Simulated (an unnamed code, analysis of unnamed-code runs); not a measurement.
# Si (Fd-3m): V_Si-P_Si, q = −1, part 2 of 2

One charge state (−1) of a complex in Si (Fd-3m), run in a cell of 216 host atoms with 1 site emptied and 1 P put on a site of the host.

unnamed code; plane-wave PAW DFT, LDA; relaxation and single points of a defect supercell at fixed charge in a uniform background.

So far: The starting structure; Relaxing the atoms, LDA.

### Step 3. Single point on the relaxed structure

Level of this step: plane-wave PAW DFT, LDA; single point of a charged defect supercell on the structure relaxed with LDA (unnamed code).

This run also reports how far each state near the gap is spread.

qm1.point/input.yaml

```yaml
crystal:
  checkpoint: "../qm1.relax_smeared.run"
  host: checkpoint
total_charge: -1
basis:
  ecutwfc: 420
  xc_grid: 2
hamiltonian:
  xc: lda
kpoints:
  mp_grid: { grid: [1, 1, 1] }
scf:
  occupations: { method: fermi_dirac, width: 0.01 }
  max_iter: 60
output:
  forces: true
  eigenvalues: true
  charged_corrections:
    epsilon: 13.23
    static_epsilon: 13.23
    defect_position: [0.416667, 0.416667, 0.416667]
  eigenstates: { localisation: true }
  populations: true
  band_densities: [{ bands: [v1, v1] }, { bands: [c1, c1] }]
  write_density: true
  write_potential: true
  volumetric_format: npy
checkpoint:
  write: "../qm1.point.run"
  compress: false
  write_wavefunctions: false
  write_every: 100000
```

Command:

```bash
$ dft run input.yaml --threads 4 --pin off --max-ram 18841MiB --backend cpu --events-out ev --progress --plain --runs-dir out
```

Numbers of over 12 decimals in the logs are rounded to 6 here.

The log of the run:

```text
[...]
crystal.checkpoint: the structure is that of <dir>, a `relax` run, at its step 10: its result, under lda at a charge of -1 e; 215 atoms read, 0 with a starting moment; no density is read with it (checkpoint.read); crystal.structure_sha256 for this input is
[...]
Crystal: 215 atoms, lattice volume = 4256.168 Å³
Basis set: ecut = 420 eV, 83119 PW (Γ), exchange–correlation on 240×240×240 points (8 copies of the dense FFT grid, shifted against one another)
Bands: 646, of which v1, the nominal top of the filled ones, is band 431 counted from 1 (430 counted from 0)
Symmetry: 1 space group operations
[...]
k-points: 1
[...]
SCF iter   1: F=—  HF=-130964.480725 eV  |F-HF|=—  |Δ(HF+E_count)|=         —  Δρ=4.04e-3  dr2=6.63e-1  ethr=1.77e-3  ⟨swp⟩=10.0  Hψ=3961  notcnv=0  defer=60
[...]
SCF iter   9: F=-130964.315675 eV  HF=-130964.315675 eV  |F-HF|=2.55e-9  |Δ(HF+E_count)|=   1.26e-8  Δρ=1.80e-7  dr2=4.13e-9  ethr=1.16e-11  ⟨swp⟩=21.0  Hψ=5900  notcnv=0
SCF 1 converged in 9 iterations: F = -130964.315675 eV  dr2 = 4.13e-9
[...]
SCF converged after 9 iterations
Free energy (F): -130964.315675 eV
[...]
Internal energy: -130964.315675 eV  (E = F + TS)
E sigma→0 (E₀):  -130964.315675 eV
Entropy (-TS):   -0.000001 eV (-0.000 meV/atom)
Fermi energy:    6.588688 eV
[...]
--- Forces (eV/Å), atoms counted from 1 ---
  atom   1  Si    -0.00017390    -0.00005577    -0.00034076
  atom   2  Si    -0.00023162     0.00102787     0.00096181
  [... 28 atoms left out ...]
  atom  31  Si     0.00399221    -0.00144873     0.00185500
  [... 7 atoms left out ...]
  atom  39  Si     0.00002483     0.00314951     0.00363904
  atom  40  Si     0.00207235     0.00086250     0.00220386
  [... 47 atoms left out ...]
  atom  88  Si    -0.00013493     0.00176863    -0.00409811
  [... 14 atoms left out ...]
  atom 103  Si     0.00153947     0.00320516    -0.00059743
  [... 1 atom left out ...]
  atom 105  P      0.00118824    -0.00571966    -0.00750777
  atom 106  Si    -0.00874011    -0.00372134     0.00235842
  atom 107  Si    -0.00402149     0.00335852     0.00024724
  atom 108  Si     0.00335338    -0.00189919    -0.00058015
  atom 109  Si    -0.00097392     0.00201321     0.00145255
  [... 106 atoms left out ...]
  max |Σ_I F_I| component: 5.28e-6 eV/Å
--- Charged-cell corrections in eV (Makov–Payne, q = -1.000 e, ε = 13.230) ---
[...]
E_corr1          = +0.095278  (monopole, q²α_M/2εL)
[...]
--- Band table (eV) ---
[...]
--- Löwdin populations: 215 sites ---
  site symbol       q [e]
     0     Si      3.9680
     1     Si      3.9654
  [... 28 atoms left out ...]
    30     Si      3.8825
  [... 7 atoms left out ...]
    38     Si      4.0092
    39     Si      4.0100
  [... 47 atoms left out ...]
    87     Si      3.9546
  [... 14 atoms left out ...]
   102     Si      3.9550
  [... 1 atom left out ...]
   104      P      5.1166
   105     Si      3.9225
   106     Si      4.0392
   107     Si      4.0347
   108     Si      3.9822
  [... 106 atoms left out ...]
  spilling = 0.009173 (of n_electrons = 862.000000)
--- Band densities, each state counted as filled ---
  window                                       electrons  max residual (eV)  cut levels
  bands: [v1, v1]                               2.000000             1.7e-9           0
  bands: [c1, c1]                               2.000000             2.2e-5           0
```

Run time: 2.5 min. Hardware: 4 threads of Arm Neoverse V2, shared host; peak memory 6.4 GiB.

The column dr2 measures how far the density is from self-consistency, as an energy; F and HF (Harris–Foulkes) agree once it is small.

States next to the filling edge at the first k-point, on the run's own zero (eigenstates.tsv). The participation number counts the atoms that a state is spread over, of 215; bands count from 0.

| spin | band | energy (eV) | occupation | participation | largest share on | share |
| --- | --- | --- | --- | --- | --- | --- |
| both | 425 | 5.735 | 2.00 | 64.8 | P105 | 0.10 |
| both | 426 | 5.744 | 2.00 | 104.8 | Si112 | 0.03 |
| both | 427 | 6.030 | 2.00 | 127.0 | Si107 | 0.04 |
| both | 428 | 6.106 | 2.00 | 192.3 | Si106 | 0.01 |
| both | 429 | 6.220 | 2.00 | 189.1 | P105 | 0.02 |
| both | 430 | 6.453 | 2.00 | 37.9 | Si107 | 0.08 |
| both | 431 | 6.727 | 0.00 | 183.9 | Si78 | 0.01 |
| both | 432 | 6.746 | 0.00 | 198.9 | Si107 | 0.01 |
| both | 433 | 6.753 | 0.00 | 198.6 | Si106 | 0.01 |
| both | 434 | 6.763 | 0.00 | 203.0 | Si70 | 0.01 |
| both | 435 | 6.768 | 0.00 | 183.9 | Si1 | 0.01 |

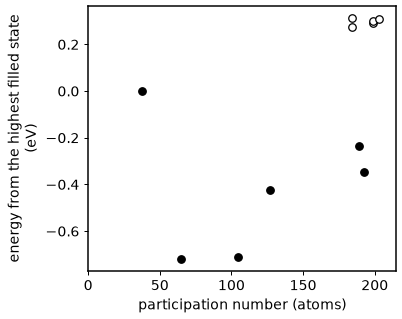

States next to the filling edge at the first k-point: energy against spread. Filled marks are occupied, open marks empty.

Under LDA at the zone centre alone, the highest filled state is spread over 38 of 215 atoms, and the lowest empty one, 0.27 eV above it, is spread over 184 of 215 atoms.

Valence electrons by atom (Löwdin), nearest atoms first, with the excess over far atoms of the same element, which can also hold differences between inequivalent host sites (the log counts sites from 0):

| atom | distance from the centre (Å) | electrons | excess |
| --- | --- | --- | --- |
| Si106 | 1.56 | 3.922 | -0.045 |
| Si108 | 2.03 | 4.035 | 0.067 |
| Si107 | 2.03 | 4.039 | 0.072 |
| P105 | 2.28 | 5.117 | - |
| Si39 | 3.51 | 4.009 | 0.042 |
| Si40 | 3.52 | 4.010 | 0.043 |
| Si103 | 3.54 | 3.955 | -0.012 |
| Si88 | 3.55 | 3.955 | -0.013 |

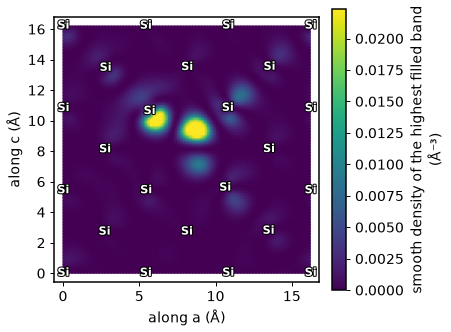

Smooth density of the highest filled band in the ac plane at fractional y = 0.417, through the centre, with atoms of Si within 0.45 Å of it.

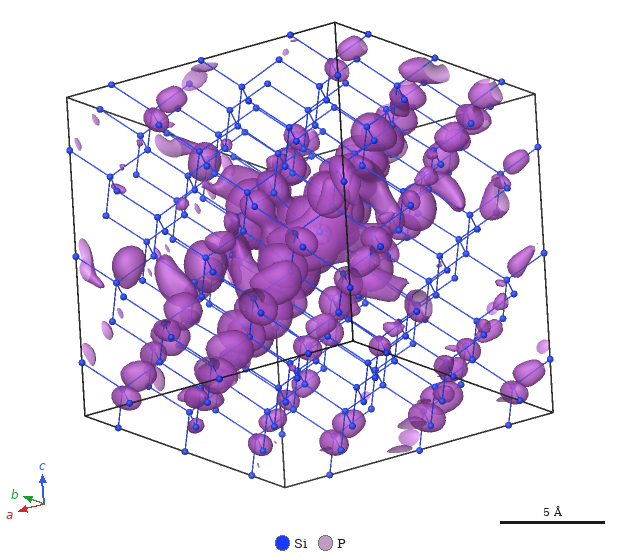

Surface of smooth density of the highest filled band = 0.0011 Å⁻³, which holds about 70 % of the integral of its size. P lies hidden behind other atoms in this view.

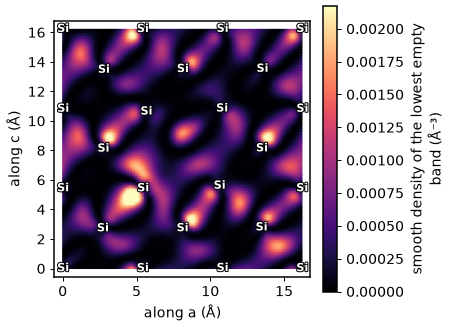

Smooth density of the lowest empty band in the ac plane at fractional y = 0.417, through the centre, with atoms of Si within 0.45 Å of it.

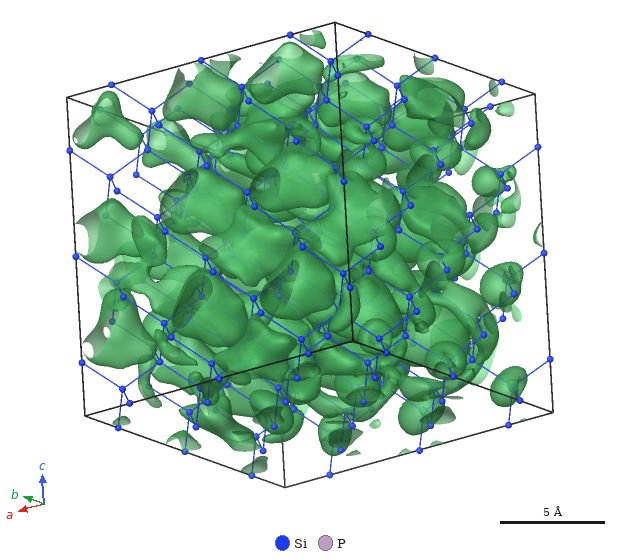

Surface of smooth density of the lowest empty band = 6.6e-4 Å⁻³, which holds about 70 % of the integral of its size. P lies hidden behind other atoms in this view.

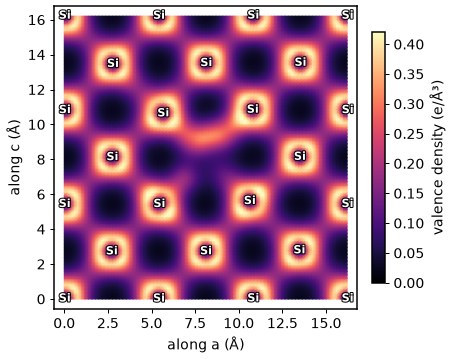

Valence density in the ac plane at fractional y = 0.417, through the centre, with atoms of Si within 0.45 Å of it. It is the smooth field of the valence electrons, not physical close to the nuclei.

From the caveats of place-levels on the LDA run of this state at the zone centre alone, each cut to its opening words:

- charge −1: it parts from the run at its places by a charge that spreads by about 4.1 Å along one vector (2.8 Å or more is wide), by its potential at epsilon 13.23, taken [...]
- charge −1: its only k-point is the zone centre, where a defect's energies can be off by tenths of an eV or more
- charge −1: its displacements don't fall off away from the defect: farther atoms stand 0.018 Å off the host's places

### Step 4. Outcome

```json
{
 "charge": "−1",
 "total moment": "none, the run has no spin polarisation",
 "energy gained in the first finished relaxation of this state as set up": "4.42 eV, from the randomly displaced start",
 "largest displacement from the ideal sites": "0.83 Å",
 "atoms nearest to the centre": "Si 1.56, Si 2.03, Si 2.03, P 2.28, Si 3.51, Si 3.52, Si 3.54, Si 3.55 Å",
 "highest filled state at the first k-point": "spread over 38 of 215 atoms",
 "lowest empty state at the first k-point": "0.27 eV above it, spread over 184 of 215 atoms"
}
```

**Reading.** At charge −1 the cell relaxes by 4.42 eV from its start (a figure that depends in part on that start) in its first finished relaxation; after the last one (LDA) atoms stand up to 0.83 Å from the ideal sites; at the first k-point the highest filled state is spread over 38 of 215 atoms and the lowest empty one lies 0.27 eV above it. place-levels (LDA) holds charge −1 at 0 μB (lowest) and 2 μB (0.22 eV over the lowest), and puts (0/−1) at 0.38 eV above the valence top, with a gap of 0.44 eV. The energy fell by 4.421 eV from the randomly displaced start; against the sites as typed, Si106 ends farthest off, by 0.83 Å, once the mean shift is taken out. Against a neutral run at the same places, place-levels reads the difference in charge as wide (4.09 Å where it is widest against the cell, wide from 2.81 Å); the carrier so read can be that of either run. Limits: LDA makes the gap too small and tends to spread out bound carriers.

[Logs are printed without paths, hosts, clocks, repeated set-up lines and the standing remarks that a program may print on its own settings, such as how far it seeks lower states.]

[Hosts, paths, dates, database ids (printed as entryN), source tags and the programs' standing remarks are cut or masked in the printed files.]

[A defect's name tells the site on which it was built; relaxed atoms can leave that site.]

[For some hosts the program warned that the k-mesh of the response run may be too coarse for force constants and the static dielectric constant; such warnings are not shown here.]
